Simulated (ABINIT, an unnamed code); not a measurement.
# Quasiparticle gap of B2O3 (Cmc2_1) in ABINIT

How does a plane-wave GW calculation on B2O3 (Cmc2_1) run from the first input to the gap?

Method: LDA and many-body steps on it, plane waves, in ABINIT 10.8.3.

### 1. Set-up

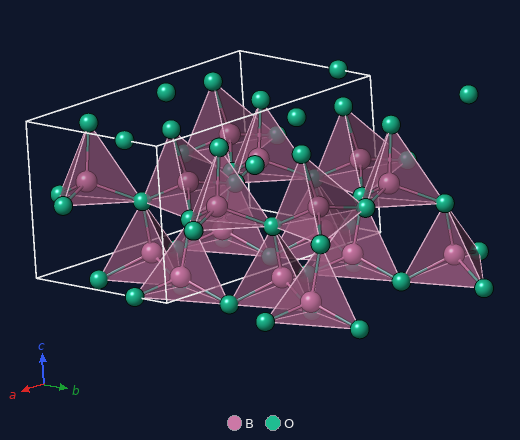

The cell as given, slightly off an axis (boron pink, oxygen teal). 1×2×1 cells are drawn. This picture shows the conventional cell, with its axes. Bonds to atoms that aren't drawn are left out. Some periodic images of atoms are drawn too.

The cell and positions are those that the Materials Project relaxed with its own functionals (PBE, PBE+U or r2SCAN), kept fixed.

### 2. Ground state

This step: ABINIT 10.8.3; DFT, LDA, plane waves, norm-conserving pseudopotentials.

The ground-state density comes first.

Input file run.abi:

```
acell 3*1.0 Angstrom
rprim 
  3.908652957500 -2.309224812200 0.000000000000
  3.908652957500 2.309224812200 0.000000000000
  0.000000000000 0.000000000000 4.133428500000
ntypat 2
znucl 5 8
natom 10
typat 1 1 1 1 2 2 2 2 2 2
xred 
  0.324448730000 0.005559930000 0.432205470000
  0.675551270000 0.994440070000 0.932205470000
  0.005559930000 0.324448730000 0.932205470000
  0.994440070000 0.675551270000 0.432205470000
  0.245118930000 0.754881070000 0.499814370000
  0.754881070000 0.245118930000 0.999814370000
  0.660523020000 0.921122190000 0.581586350000
  0.339476980000 0.078877810000 0.081586350000
  0.921122190000 0.660523020000 0.081586350000
  0.078877810000 0.339476980000 0.581586350000
pp_dirpath "pseudos"
pseudos "B.upf, O.upf"
ecut 36
ngkpt 6 6 6
nshiftk 1
shiftk 0 0 0
kptopt 1
chksymbreak 0
nband 33
occopt 1
tolvrs 1e-10
nstep 60
prtwf 0
optforces 0
optstress 0
indata_prefix "in"
outdata_prefix "out"
tmpdata_prefix "tmp"
```

On the command line:

```
OMP_NUM_THREADS=1 mpirun -n 4 abinit run.abi > log
```

Numbers of over 12 decimals in the logs are rounded to 6 here.

The program printed:

```text
.Version 10.8.3 of ABINIT. v10.8.2 released Aug 2026.

 Symmetries : space group Cm c 2_1 (# 36); Bravais oC (1-face-center ortho.)
================================================================================
 Values of the parameters that define the memory need of the present run
     intxc =       0    ionmov =       0      iscf =       7    lmnmax =       5
     lnmax =       5     mgfft =      48  mpssoang =       3    mqgrid =    3001
     natom =      10  nloc_mem =       1    nspden =       1   nspinor =       1
    nsppol =       1      nsym =       4    n1xccc =    2501    ntypat =       2
    occopt =       1   xclevel =       1
-    mband =          33        mffmem =           1         mkmem =          13
       mpw =        5220          nfft =      103680          nkpt =          52
================================================================================
  Rough estimation (10% accuracy) of disk space for files :
================================================================================

--------------------------------------------------------------------------------
------------- Echo of variables that govern the present computation ------------
--------------------------------------------------------------------------------
 -outvars: echo values of preprocessed input variables --------
            acell      1.8897261259E+00  1.8897261259E+00  1.8897261259E+00 Bohr

      chksymbreak           0
             ecut      3.60000000E+01 Hartree
-          fftalg         312

              ixc       -1012
              kpt      0.00000000E+00  0.00000000E+00  0.00000000E+00
                       1.66666667E-01  0.00000000E+00  0.00000000E+00
                       3.33333333E-01  0.00000000E+00  0.00000000E+00
                       5.00000000E-01  0.00000000E+00  0.00000000E+00
                       1.66666667E-01  1.66666667E-01  0.00000000E+00
                       3.33333333E-01  1.66666667E-01  0.00000000E+00
                       5.00000000E-01  1.66666667E-01  0.00000000E+00
                      -3.33333333E-01  1.66666667E-01  0.00000000E+00
                      -1.66666667E-01  1.66666667E-01  0.00000000E+00
   [... 39 further rows ...]
                       3.33333333E-01  3.33333333E-01  5.00000000E-01
                       5.00000000E-01  3.33333333E-01  5.00000000E-01
                       outvar_i_n : Printing only first  50 k-points.
         kptrlatt        6    0    0      0    6    0      0    0    6
          kptrlen      4.68662870E+01
P           mkmem          13
            natom          10
            nband          33
            ngfft          48      48      45
             nkpt          52
            nstep          60
             nsym           4
           ntypat           2
              occ      2.000000  2.000000  2.000000  2.000000  2.000000  2.000000
                       2.000000  2.000000  2.000000  2.000000  2.000000  2.000000
                       2.000000  2.000000  2.000000  2.000000  2.000000  2.000000
                       2.000000  2.000000  2.000000  2.000000  2.000000  2.000000
                       0.000000  0.000000  0.000000  0.000000  0.000000  0.000000
[...]
optforces           0
        optstress           0
            prtwf           0
            rprim      3.9086529575E+00 -2.3092248122E+00  0.0000000000E+00
[...]
spgroup          36

           tolvrs      1.00000000E-10

             xred      3.2444873000E-01  5.5599300000E-03  4.3220547000E-01
[...]
znucl        5.00000    8.00000

================================================================================

 chkinp: Checking input parameters for consistency.

================================================================================
== DATASET  1 ==================================================================
-   mpi_nproc: 4, omp_nthreads: 1 (-1 if OMP is not activated)

--- !DatasetInfo
iteration_state: {dtset: 1, }
dimensions: {natom: 10, nkpt: 52, mband: 33, nsppol: 1, nspinor: 1, nspden: 1, mpw: 5220, }
cutoff_energies: {ecut:  36.0, pawecutdg:  -1.0, }
electrons: {nelect:   4.80000000E+01, charge:   0.00000000E+00, occopt:   1.00000000E+00, tsmear:   1.00000000E-02, }

 Real(R)+Recip(G) space primitive vectors, cartesian coordinates (Bohr,Bohr^-1):
 R(1)=  7.3862836 -4.3638025  0.0000000  G(1)=  0.0676930 -0.1145790  0.0000000
 R(2)=  7.3862836  4.3638025  0.0000000  G(2)=  0.0676930  0.1145790  0.0000000
 R(3)=  0.0000000  0.0000000  7.8110478  G(3)=  0.0000000  0.0000000  0.1280238
 Unit cell volume ucvol=  5.0353580E+02 bohr^3
 Angles (23,13,12)=  9.00000000E+01  9.00000000E+01  6.11490279E+01 degrees

 getcut: wavevector=  0.0000  0.0000  0.0000  ngfft=  48  48  45
         ecut(hartree)=     36.000   => boxcut(ratio)=   2.07192

--- Pseudopotential description ------------------------------------------------
- B Generated using ONCVPSP code by D. R. Hamann
-  5.00000   3.00000  180309                  znucl, zion, pspdat
12 -1012 1 -1 1498                            pspcod,pspxc,lmax,lloc,mmax
     nproj     2     2     0
  pspatm : epsatm=    3.19369156
         --- l  ekb(1:nproj) -->
[...]
pspatm: atomic psp has been read  and splines computed

- O Generated using ONCVPSP code by D. R. Hamann
-  8.00000   6.00000  201201                  znucl, zion, pspdat
12 -1012 2 -1 926                             pspcod,pspxc,lmax,lloc,mmax
     nproj     2     2     1
  pspatm : epsatm=    6.27558587
         --- l  ekb(1:nproj) -->
[...]
2   -1.033686
 pspatm: atomic psp has been read  and splines computed

   2.42055751E+03                                ecore*ucvol(ha*bohr**3)
--------------------------------------------------------------------------------

_setup2: Arith. and geom. avg. npw (full set) are    5194.921    5194.910

================================================================================

--- !BeginCycle
iteration_state: {dtset: 1, }
solver: {iscf: 7, nstep: 60, nline: 4, wfoptalg: 0, }
tolerances: {tolvrs: 1.00E-10, }

     iter   Etot(hartree)      deltaE(h)  residm     vres2
 ETOT  1  -110.96869546548    -1.110E+02 9.665E-02 6.837E+02
 ETOT  2  -111.08067289934    -1.120E-01 1.999E-02 5.198E+02
 ETOT  3  -111.31258416759    -2.319E-01 9.511E-03 7.012E+00
 ETOT  4  -111.31447830163    -1.894E-03 5.284E-03 9.852E-01
 ETOT  5  -111.31477742217    -2.991E-04 1.344E-03 7.458E-02
 ETOT  6  -111.31479200591    -1.458E-05 1.305E-03 4.170E-04
 ETOT  7  -111.31479204614    -4.023E-08 8.517E-04 8.073E-05
 ETOT  8  -111.31479205550    -9.358E-09 7.458E-04 8.252E-06
 ETOT  9  -111.31479205677    -1.271E-09 4.494E-04 7.712E-08
 ETOT 10  -111.31479205678    -1.086E-11 3.808E-04 2.284E-09
 ETOT 11  -111.31479205678    -4.263E-14 3.057E-04 7.737E-11

 At SCF step   11       vres2   =  7.74E-11 < tolvrs=  1.00E-10 =>converged.

--- !ResultsGS
iteration_state: {dtset: 1, }
comment   : Summary of ground state results
lattice_vectors:
- [  7.3862836,  -4.3638025,   0.0000000, ]
- [  7.3862836,   4.3638025,   0.0000000, ]
- [  0.0000000,   0.0000000,   7.8110478, ]
lattice_lengths: [   8.57904,    8.57904,    7.81105, ]
lattice_angles: [ 90.000,  90.000,  61.149, ] # degrees, (23, 13, 12)
lattice_volume:   5.0353580E+02
convergence: {deltae: -4.263E-14, res2:  7.737E-11, residm:  3.057E-04, diffor:  0.000E+00, }
etotal    :  -1.11314792E+02
entropy   :   0.00000000E+00
fermie    :   1.05660548E-01
cartesian_stress_tensor: null
pressure_GPa: null
xred      :
- [  3.2445E-01,   5.5599E-03,   4.3221E-01,  B]
- [  6.7555E-01,   9.9444E-01,   9.3221E-01,  B]
- [  5.5599E-03,   3.2445E-01,   9.3221E-01,  B]
- [  9.9444E-01,   6.7555E-01,   4.3221E-01,  B]
- [  2.4512E-01,   7.5488E-01,   4.9981E-01,  O]
- [  7.5488E-01,   2.4512E-01,   9.9981E-01,  O]
- [  6.6052E-01,   9.2112E-01,   5.8159E-01,  O]
- [  3.3948E-01,   7.8878E-02,   8.1586E-02,  O]
- [  9.2112E-01,   6.6052E-01,   8.1586E-02,  O]
- [  7.8878E-02,   3.3948E-01,   5.8159E-01,  O]
cartesian_forces: null
force_length_stats: {min: null, max: null, mean: null, }

 Integrated electronic density in atomic spheres:
 ------------------------------------------------
 Atom  Sphere_radius  Integrated_density
[...]
================================================================================

 ----iterations are completed or convergence reached----

 Mean square residual over all n,k,spin=   17.622E-07; max=  30.572E-05
 reduced coordinates (array xred) for   10 atoms
[...]
0.754881070000      0.245118930000      0.999814370000
       0.660523020000      0.921122190000      0.581586350000
       0.339476980000      0.078877810000      0.081586350000
       0.921122190000      0.660523020000      0.081586350000
       0.078877810000      0.339476980000      0.581586350000
 rms dE/dt=  0.0000E+00; max dE/dt=  0.0000E+00; dE/dt below (all hartree)
    1       0.000000000000      0.000000000000      0.000000000000
    2       0.000000000000      0.000000000000      0.000000000000
    3       0.000000000000      0.000000000000      0.000000000000
    4       0.000000000000      0.000000000000      0.000000000000
    5       0.000000000000      0.000000000000      0.000000000000
    6       0.000000000000      0.000000000000      0.000000000000
    7       0.000000000000      0.000000000000      0.000000000000
    8       0.000000000000      0.000000000000      0.000000000000
    9       0.000000000000      0.000000000000      0.000000000000
   10       0.000000000000      0.000000000000      0.000000000000

 cartesian coordinates (angstrom) at end:
[...]
6      3.908653    -1.177155     4.132661
    7      6.182102     0.601782     2.403946
    8      1.635204    -0.601782     0.337231
    9      6.182102    -0.601782     0.337231
   10      1.635204     0.601782     2.403946
 length scales=  1.889726125908  1.889726125908  1.889726125908 bohr
              =  1.000000000000  1.000000000000  1.000000000000 angstroms
 prteigrs : about to open file out_EIG
 Fermi (or HOMO) energy (hartree) =   0.10566   Average Vxc (hartree)=  -0.43146
 Eigenvalues (hartree) for nkpt=  52  k points:
 kpt#   1, nband= 33, wtk=  0.00463, kpt=  0.0000  0.0000  0.0000 (reduced coord)
  -0.69597   -0.58491   -0.58039   -0.57191   -0.53952   -0.53546   -0.26114   -0.24631
  -0.23927   -0.18659   -0.16681   -0.14537   -0.10812   -0.10397   -0.07291   -0.04546
   0.03750    0.03837    0.04877    0.05233    0.05254    0.08144    0.09392    0.09495
   0.41562    0.43497    0.45461    0.48510    0.49308    0.53790    0.55290    0.56659
   0.58490
 prteigrs : prtvol=0 or 1, do not print more k-points.

--- !EnergyTerms
iteration_state     : {dtset: 1, }
comment             : Components of total free energy in Hartree
kinetic             :  7.62327728460441E+01
hartree             :  3.01282435242574E+01
xc                  : -2.99979851016497E+01
Ewald energy        : -8.09640400273485E+01
psp_core            :  4.80712096805228E+00
local_psp           : -9.46279446035476E+01
non_local_psp       : -1.68929596625887E+01
total_energy        : -1.11314792056781E+02
total_energy_eV     : -3.02902980154812E+03
band_energy         : -9.22899104379074E+00

== END DATASET(S) ==============================================================
================================================================================

 -outvars: echo values of variables after computation  --------
           etotal     -1.1131479206E+02
            nband          33
             nkpt          52
          spgroup          36
 [... the other variables as echoed above ...]

 Calculation completed.
```

Wall time 79 s (4 MPI ranks of Arm Neoverse V2, shared host); peak memory 0.47 GiB.

Numbers from this step:

```yaml
total_energy: -3029.0298 eV
gap: 8.434 eV
k_of_the_valence_top: -0.1667, 0.1667, 0.3333
k_of_the_conduction_bottom: 0, 0, 0
least_direct_gap: 8.726 eV
```

The gap is indirect, with the least direct gap 0.29 eV higher.

(Part 1 of 3 ends here.)

[Paths, hosts, dates, memory and timing lines, banners, echoed tables and standing remarks are left out of the program output.]

[Logs are printed without paths, hosts, clocks, repeated set-up lines and the standing remarks that a program may print on its own settings, such as how far it seeks lower states.]

[Runs of the session that timed out or met a known fault of the program may be left out.]

[Hosts, paths, dates, database ids (printed as entryN), source tags and the programs' standing remarks are cut or masked in the printed files.]

[G0W0 gaps are taken among the corrected bands and points alone; a level outside them can change the order at an edge.]

[Where the unnamed code stands beside ABINIT at settings called matched, ABINIT's density can come from a denser mesh and the files from another edition; pairs whose starting gaps differed by over 0.03 eV were left out, so agreement reads better than it is.]
